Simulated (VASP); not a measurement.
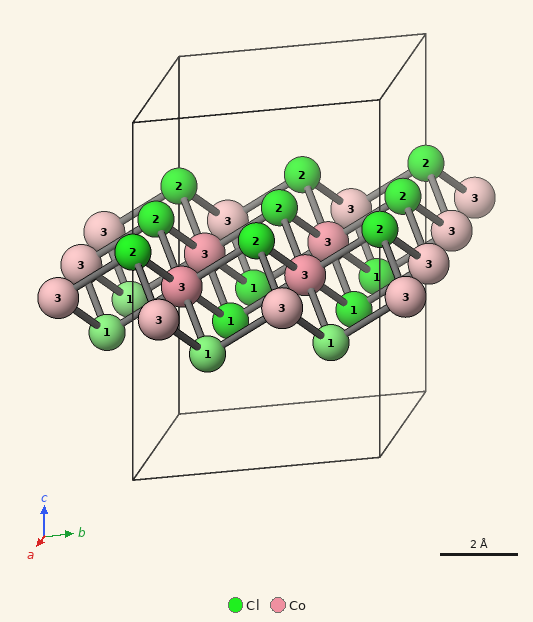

Fig. 1: The starting structure (ball-and-stick view of the 2 × 2 repeat of the cell, with the vacuum cut short, seen slightly off an axis; neighbours outside the cell are drawn fainter; atoms are numbered from 1 in the order of the input).

**CoCl₂: geometry relaxation (part 1 of 2)**

CoCl₂ (slab, 3 atoms in the cell), computed with Kohn-Sham DFT of a periodic cell, PBEsol, VASP PAW PBE potentials, recommended, spin-polarised (VASP 6.6.1).

The structure derives from an entry of the Crystallography Open Database.

**INCAR**
```
SYSTEM = CoCl2
  ALGO = Normal
  AMIX = 0.2
  AMIX_MAG = 0.8
  BMIX = 1E-4
  BMIX_MAG = 1E-4
  EDIFF = 1E-7
  EDIFFG = -0.005
  ENCUT = 600
  GGA = PS
  IBRION = 2
  ISIF = 3
  ISMEAR = 0
  ISPIN = 2
  LASPH = .True.
  LATTICE_CONSTRAINTS = .TRUE. .TRUE. .FALSE.
  LCHARG = .False.
  LMAXMIX = 4
  LORBIT = 11
  LREAL = .False.
  LWAVE = .False.
  MAGMOM = 0 0 3
  NELM = 150
  NSW = 90
  PREC = Accurate
  SIGMA = 0.03
```

**KPOINTS**
```
k-points
0
Gamma
  12 12 1
  0 0 0
```

**POSCAR**
```
CoCl2                                   
1.0
    3.4292163537     -0.0000000000      0.0000000000
   -1.7146081768      2.9697884777      0.0000000000
    0.0000000000      0.0000000000     20.6918022700
  Cl              Co            
     2     1
Direct
     0.3333333300000021    0.6666666699999979    0.4357440844353718
     0.0000000000000000    0.0000000000000000    0.5642559155646282
     0.6666666699999979    0.3333333300000021    0.5000000000000000
```

Command:
```bash
cat potpaw_PBE.64/Cl/POTCAR potpaw_PBE.64/Co/POTCAR > POTCAR
mpirun -np 1 vasp_std > vasp.out
```

**OSZICAR**
```
N       E                     dE             d eps       ncg     rms          rms(c)
DAV:   1     0.199416363219E+03    0.19942E+03   -0.87757E+03  1292   0.114E+03
DAV:   2     0.172222429599E+02   -0.18219E+03   -0.17417E+03  1795   0.242E+02
DAV:   3    -0.136620175400E+02   -0.30884E+02   -0.30229E+02  1741   0.104E+02
DAV:   4    -0.146207884452E+02   -0.95877E+00   -0.95512E+00  1747   0.238E+01
DAV:   5    -0.146468741423E+02   -0.26086E-01   -0.26076E-01  1958   0.364E+00    0.138E+01
DAV:   6    -0.132743613511E+02    0.13725E+01   -0.73300E+00  1789   0.417E+01    0.120E+01
DAV:   7    -0.133391908335E+02   -0.64829E-01   -0.60742E-01  1447   0.490E+00    0.922E+00
DAV:   8    -0.133185955829E+02    0.20595E-01   -0.39007E-01  2034   0.649E+00    0.530E+00
DAV:   9    -0.132763364462E+02    0.42259E-01   -0.23754E-01  2140   0.605E+00    0.162E+00
DAV:  10    -0.132964632991E+02   -0.20127E-01   -0.87748E-02  1649   0.207E+00    0.919E-01
DAV:  11    -0.132992346904E+02   -0.27714E-02   -0.46226E-02  1970   0.177E+00    0.785E-01
DAV:  12    -0.132940996129E+02    0.51351E-02   -0.35473E-02  2094   0.170E+00    0.465E-01
DAV:  13    -0.132932637344E+02    0.83588E-03   -0.17571E-02  1893   0.638E-01    0.127E-01
DAV:  14    -0.132934763730E+02   -0.21264E-03   -0.16851E-03  1836   0.349E-01    0.108E-01
DAV:  15    -0.132935030117E+02   -0.26639E-04   -0.16967E-04  1698   0.941E-02    0.899E-02
DAV:  16    -0.132934811578E+02    0.21854E-04   -0.82446E-04  1866   0.259E-01    0.228E-02
DAV:  17    -0.132935021680E+02   -0.21010E-04   -0.28137E-05  1508   0.516E-02    0.106E-02
DAV:  18    -0.132935027863E+02   -0.61831E-06   -0.17483E-06  1881   0.108E-02    0.617E-03
DAV:  19    -0.132935026119E+02    0.17440E-06   -0.13309E-06  1772   0.840E-03    0.356E-03
DAV:  20    -0.132935027205E+02   -0.10860E-06   -0.79142E-07  1286   0.887E-03    0.127E-03
DAV:  21    -0.132935027937E+02   -0.73151E-07   -0.54698E-08  1323   0.194E-03
   1 F= -.13293503E+02 E0= -.13292815E+02  d E =-.132935E+02  mag=     3.0000
       N       E                     dE             d eps       ncg     rms          rms(c)
DAV:   1    -0.132935566497E+02   -0.53929E-04   -0.15843E-03  1516   0.403E-01    0.499E-02
DAV:   2    -0.132935309195E+02    0.25730E-04   -0.90133E-05  2065   0.142E-01    0.278E-02
DAV:   3    -0.132935209196E+02    0.99998E-05   -0.12056E-05  1530   0.268E-02    0.163E-02
DAV:   4    -0.132935156707E+02    0.52489E-05   -0.15429E-05  1736   0.229E-02    0.897E-03
DAV:   5    -0.132935156330E+02    0.37721E-07   -0.12283E-06  1502   0.119E-02    0.752E-03
DAV:   6    -0.132935155260E+02    0.10699E-06   -0.13654E-06  1336   0.109E-02    0.525E-03
DAV:   7    -0.132935154281E+02    0.97857E-07   -0.14904E-06  1544   0.103E-02    0.308E-03
DAV:   8    -0.132935156559E+02   -0.22776E-06   -0.34182E-07  1337   0.405E-03    0.255E-03
DAV:   9    -0.132935156546E+02    0.12528E-08   -0.43373E-07  1284   0.549E-03
   2 F= -.13293516E+02 E0= -.13292821E+02  d E =-.128609E-04  mag=     3.0000
       N       E                     dE             d eps       ncg     rms          rms(c)
DAV:   1    -0.132937499624E+02   -0.23431E-03   -0.85187E-03  1490   0.934E-01    0.116E-01
DAV:   2    -0.132936121918E+02    0.13777E-03   -0.48470E-04  2075   0.328E-01    0.644E-02
DAV:   3    -0.132935582978E+02    0.53894E-04   -0.65132E-05  1628   0.623E-02    0.380E-02
DAV:   4    -0.132935302472E+02    0.28051E-04   -0.82236E-05  1702   0.527E-02    0.209E-02
DAV:   5    -0.132935298014E+02    0.44583E-06   -0.69019E-06  1686   0.286E-02    0.176E-02
DAV:   6    -0.132935286769E+02    0.11245E-05   -0.69301E-06  1685   0.244E-02    0.127E-02
DAV:   7    -0.132935272704E+02    0.14065E-05   -0.88510E-06  1998   0.257E-02    0.741E-03
DAV:   8    -0.132935281507E+02   -0.88026E-06   -0.16515E-06  1494   0.720E-03    0.609E-03
DAV:   9    -0.132935281893E+02   -0.38657E-07   -0.23258E-06  1357   0.135E-02    0.351E-03
DAV:  10    -0.132935283239E+02   -0.13456E-06   -0.76984E-07  1364   0.771E-03    0.116E-03
DAV:  11    -0.132935284746E+02   -0.15069E-06   -0.63851E-08  1270   0.314E-03    0.864E-04
DAV:  12    -0.132935285161E+02   -0.41559E-07   -0.21750E-08  1299   0.170E-03
   3 F= -.13293529E+02 E0= -.13292818E+02  d E =-.257225E-04  mag=     3.0000
       N       E                     dE             d eps       ncg     rms          rms(c)
DAV:   1    -0.132935278468E+02    0.62775E-06   -0.19237E-03  1296   0.243E-01    0.257E-02
DAV:   2    -0.132935363094E+02   -0.84625E-05   -0.93880E-05  1857   0.861E-02    0.105E-02
DAV:   3    -0.132935362937E+02    0.15669E-07   -0.13694E-06  1649   0.961E-03    0.780E-03
DAV:   4    -0.132935361462E+02    0.14747E-06   -0.37459E-07  1713   0.600E-03    0.528E-03
DAV:   5    -0.132935361149E+02    0.31379E-07   -0.16106E-07  1400   0.379E-03
   4 F= -.13293536E+02 E0= -.13292827E+02  d E =-.759871E-05  mag=     3.0000
```

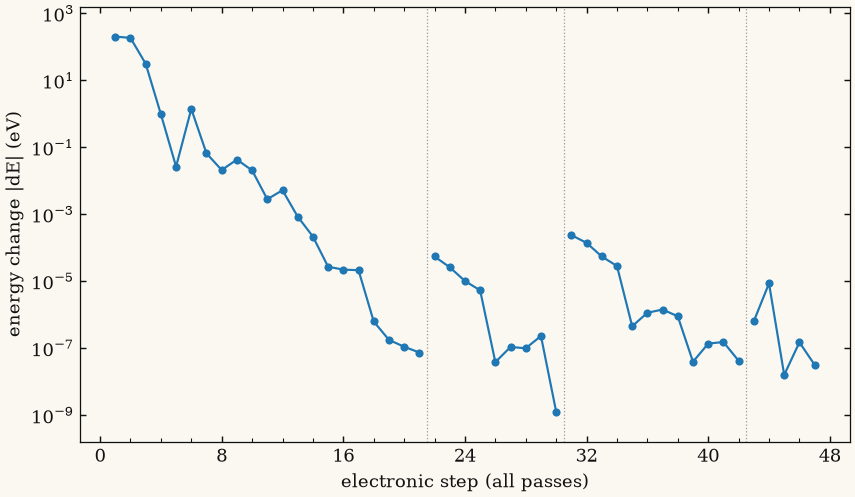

Fig. 2: Convergence of the self-consistent field: energy change |dE| against the electronic step. Each stretch between dotted lines is the SCF of one geometry step of a relaxation. The 4 ionic steps take 5 to 21 electronic steps each. The density is held fixed in the first few steps, and dE rises again when its update begins.

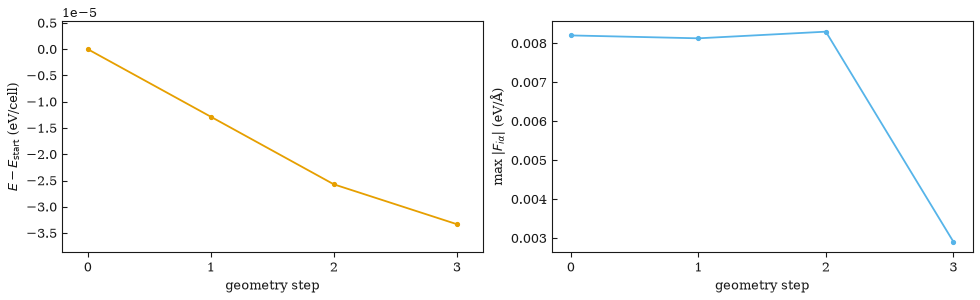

Fig. 3: Progress of the relaxation, step by step (steps are counted from 0). Over 3 geometry steps the energy falls by next to nothing (0.0 meV per cell of the calculation). Largest force component: 0.0082 eV/Å at the start, 0.0029 eV/Å at the end. No atom moves by more than 0.005 Å relative to the cell. 

**Parts of OUTCAR**
```
SYSTEM = CoCl2
   AMIX = 0.2
   AMIX_MAG = 0.8
   EDIFF = 1E-7
   EDIFFG = -0.005
   ENCUT = 600
   GGA = PS
   IBRION = 2
   ISIF = 3
   ISMEAR = 0
   ISPIN = 2
   LASPH = .True.
   LORBIT = 11
   LREAL = .False.
   NELM = 150
   NSW = 90
   PREC = Accurate

 ion  position               nearest neighbor table
   1  0.333  0.667  0.436-   3 2.38   3 2.38   3 2.38
   2  0.000  0.000  0.564-   3 2.38   3 2.38   3 2.38
   3  0.667  0.333  0.500-   2 2.38   1 2.38   1 2.38   2 2.38   2 2.38   1 2.38

  LATTYP: Found a hexagonal cell.
 ALAT       =     3.4292163537
 C/A-ratio  =     6.0339739858

  Lattice vectors:

 A1 = (   3.4292163537,   0.0000000000,   0.0000000000)
 A2 = (  -1.7146081768,   2.9697884777,   0.0000000000)
 A3 = (   0.0000000000,   0.0000000000,  20.6918022700)

Analysis of symmetry for initial positions (statically):
=====================================================================
 Subroutine PRICEL returns:
 Original cell was already a primitive cell.

 Routine SETGRP: Setting up the symmetry group for a
 hexagonal supercell.

 Subroutine GETGRP returns: Found 12 space group operations
 (whereof  6 operations were pure point group operations)
 out of a pool of 24 trial point group operations.

The static configuration has the point symmetry C_3v.
 The point group associated with its full space group is D_3d.

Analysis of symmetry for dynamics (positions and initial velocities):
=====================================================================
 Subroutine PRICEL returns:
 Original cell was already a primitive cell.

 Routine SETGRP: Setting up the symmetry group for a
 hexagonal supercell.

 Subroutine GETGRP returns: Found 12 space group operations
 (whereof  6 operations were pure point group operations)
 out of a pool of 24 trial point group operations.

The dynamic configuration has the point symmetry C_3v.
 The point group associated with its full space group is D_3d.

Analysis of structural, dynamic, and magnetic symmetry:
=====================================================================
 Subroutine PRICEL returns:
 Original cell was already a primitive cell.

 Routine SETGRP: Setting up the symmetry group for a
 hexagonal supercell.

 Subroutine GETGRP returns: Found 12 space group operations
 (whereof  6 operations were pure point group operations)
 out of a pool of 24 trial point group operations.

The overall configuration has the point symmetry C_3v.
 The point group associated with its full space group is D_3d.

 Subroutine INISYM returns: Found 12 space group operations
 (whereof  6 operations are pure point group operations),
 and found     1 'primitive' translations

----------------------------------------------------------------------------------------

                                     Primitive cell

  volume of cell :     210.7263

  direct lattice vectors                    reciprocal lattice vectors
     3.429216354  0.000000000  0.000000000     0.291611814  0.168362159  0.000000000
    -1.714608177  2.969788478  0.000000000     0.000000000  0.336724318  0.000000000
     0.000000000  0.000000000 20.691802270     0.000000000  0.000000000  0.048328318

  length of vectors
     3.429216354  3.429216354 20.691802270     0.336724318  0.336724318  0.048328318

  position of ions in fractional coordinates (direct lattice)
     0.333333330  0.666666670  0.435744084
     0.000000000  0.000000000  0.564255916
     0.666666670  0.333333330  0.500000000

  ion indices of the primitive-cell ions
   primitive index   ion index
                 1           1
                 2           2
                 3           3

----------------------------------------------------------------------------------------

 KPOINTS: k-points

Automatic generation of k-mesh.
 Grid dimensions read from file:
 generate k-points for:   12   12    1

 Generating k-lattice:

  Cartesian coordinates                     Fractional coordinates (reciprocal lattice)
     0.024300984  0.014030180  0.000000000     0.083333333  0.000000000  0.000000000
     0.000000000  0.028060360  0.000000000     0.000000000  0.083333333  0.000000000
     0.000000000  0.000000000  0.048328318     0.000000000  0.000000000  1.000000000

  Length of vectors
     0.028060360  0.028060360  0.048328318

  Shift w.r.t. Gamma in fractional coordinates (k-lattice)
     0.000000000  0.000000000  0.000000000

 Subroutine IBZKPT returns following result:
 ===========================================

 Found     19 irreducible k-points:

 Following reciprocal coordinates:
            Coordinates               Weight
  0.000000  0.000000  0.000000      1.000000
  0.083333  0.000000  0.000000      6.000000
  0.166667  0.000000  0.000000      6.000000
  0.250000 -0.000000  0.000000      6.000000
  0.333333  0.000000  0.000000      6.000000
  0.416667 -0.000000  0.000000      6.000000
  0.500000 -0.000000  0.000000      3.000000
  0.083333  0.083333  0.000000      6.000000
  0.166667  0.083333  0.000000     12.000000
  0.250000  0.083333  0.000000     12.000000
  0.333333  0.083333  0.000000     12.000000
  0.416667  0.083333  0.000000     12.000000
  0.166667  0.166667  0.000000      6.000000
  0.250000  0.166667  0.000000     12.000000
  0.333333  0.166667  0.000000     12.000000
  0.416667  0.166667  0.000000      6.000000
  0.250000  0.250000  0.000000      6.000000
  0.333333  0.250000  0.000000     12.000000
  0.333333  0.333333  0.000000      2.000000
   k-points           NKPTS =     19   k-points in BZ     NKDIM =     19   number of bands    NBANDS=     17
   number of dos      NEDOS =    301   number of ions     NIONS =      3
   total plane-waves  NPLWV = 131712
   dimension x,y,z NGX =    28 NGY =   28 NGZ =  168
   dimension x,y,z NGXF=    56 NGYF=   56 NGZF=  336
   ions per type =               2   1
   NGX,Y,Z   is equivalent  to a cutoff of  13.57, 13.57, 13.50 a.u.
   NGXF,Y,Z  is equivalent  to a cutoff of  27.15, 27.15, 27.00 a.u.
 SYSTEM =  CoCl2
   PREC   = accura    normal or accurate (medium, high low for compatibility)
   ISTART =      0    job   : 0-new  1-cont  2-samecut
   ICHARG =      2    charge: 1-file 2-atom 10-const
   ISPIN  =      2    spin polarized calculation?
   LNONCOLLINEAR =      F non collinear calculations
   LSORBIT =      F    spin-orbit coupling
   LASPH  =      T    aspherical Exc in radial PAW
   ENCUT  =  600.0 eV  44.10 Ry    6.64 a.u.   6.85  6.85 41.33*2*pi/ulx,y,z
   NELM   =    150;   NELMIN=  2; NELMDL= -5     # of ELM steps
   EDIFF  = 0.1E-06   stopping-criterion for ELM
   LREAL  =      F    real-space projection
   EDIFFG = -.5E-02   stopping-criterion for IOM
   NSW    =     90    number of steps for IOM
   IBRION =      2    ionic relax: 0-MD 1-quasi-New 2-CG
   NFREE  =      1    steps in history (QN), initial steepest desc. (CG)
   ISIF   =      3    stress and relaxation
   ISYM   =      2    0-nonsym 1-usesym 2-fastsym
   POTIM  = 0.5000    time-step for ionic-motion
   TEBEG  =    0.0;   TEEND  =   0.0 temperature during run
   PSTRESS=    0.0 pullay stress
   NELECT =      23.0000    total number of electrons
   NUPDOWN=      -1.0000    fix difference up-down
   EMIN   =  10.00;   EMAX   =-10.00  energy-range for DOS
   EFERMI =   0.00;   METHOD = LEGACY
   ISMEAR =     0;   SIGMA  =   0.03  broadening in eV -4-tet -1-fermi 0-gaus
   EFERMI_NEDOS =   21; number of points for ismear=-14 and -15
   IALGO  =     38    algorithm
   IMIX   =      4    mixing-type and parameters
     AMIX     =   0.20;   BMIX     =  0.00
     AMIX_MAG =   0.80;   BMIX_MAG =  0.00
  volume/ion in A,a.u.               =      70.24       474.02
  Fermi-wavevector in a.u.,A,eV,Ry     =   0.782368  1.478462  8.328127  0.612100
  Thomas-Fermi vector in A             =   1.886077
   LORBIT       =     11    0 simple, 1 ext, 2 COOP (PROOUT), +10 PAW based schemes
   GGA     = PS    functional components
   LHFCALC =     F    Hartree Fock is set to
   AEXX    =    0.0000 exact exchange contribution
   IVDW    =     0    specifies the selected vdW correction
   LEPSILON=     F    determine dielectric tensor
   LRPA    =     F    only Hartree local field effects (RPA)
 conjugate gradient relaxation of ions
 spin polarized calculation
 Gauss-broadening in eV      SIGMA  =   0.03
  energy-cutoff  :      600.00
  volume of cell :      210.73
 maximum number of plane-waves:      7060
 NGX is ok and might be reduce to    28
   NGX = 13   NGY = 13   NGZ = 83

--------------------------------------- Ionic step        1  -------------------------------------------

 number of electron      23.0000005 magnetization       3.0000001

 Free energy of the ion-electron system (eV)
  ---------------------------------------------------
  ext. energy  EPLUGINS =         0.00000000
  ---------------------------------------------------
  free energy    TOTEN  =       -13.29350279 eV

  energy without entropy =      -13.29212654  energy(sigma->0) =      -13.29281467

------------------------ aborting loop because EDIFF is reached ----------------------------------------

  FORCE on cell =-STRESS in cart. coord.  units (eV):
  Direction    XX          YY          ZZ          XY          YZ          ZX
  --------------------------------------------------------------------------------------
  -------------------------------------------------------------------------------------
  Total       -0.0160645     -0.0160645      0.0112377     -0.0000000      0.0000000     -0.0000000
  in kB       -0.1221400     -0.1221400      0.0854416     -0.0000000      0.0000000     -0.0000000
  external PRESSURE =      -0.0529462 kB  Pullay stress =       0.0000000 kB

 VOLUME and BASIS-vectors are now :
 -----------------------------------------------------------------------------
  energy-cutoff  :      600.00
  volume of cell :      210.73
      direct lattice vectors                 reciprocal lattice vectors
     3.429216354  0.000000000  0.000000000     0.291611814  0.168362159  0.000000000
    -1.714608177  2.969788478  0.000000000     0.000000000  0.336724318  0.000000000
     0.000000000  0.000000000 20.691802270     0.000000000  0.000000000  0.048328318

 POSITION                                       TOTAL-FORCE (eV/Angst)
```

Timing: the PBEsol cell relaxation behind this (3 atoms in its input) took 8.7 min of wall time on one MPI rank of Intel Xeon Platinum 8259CL (Skylake/Cascade Lake). The host was shared, so the time is rough.
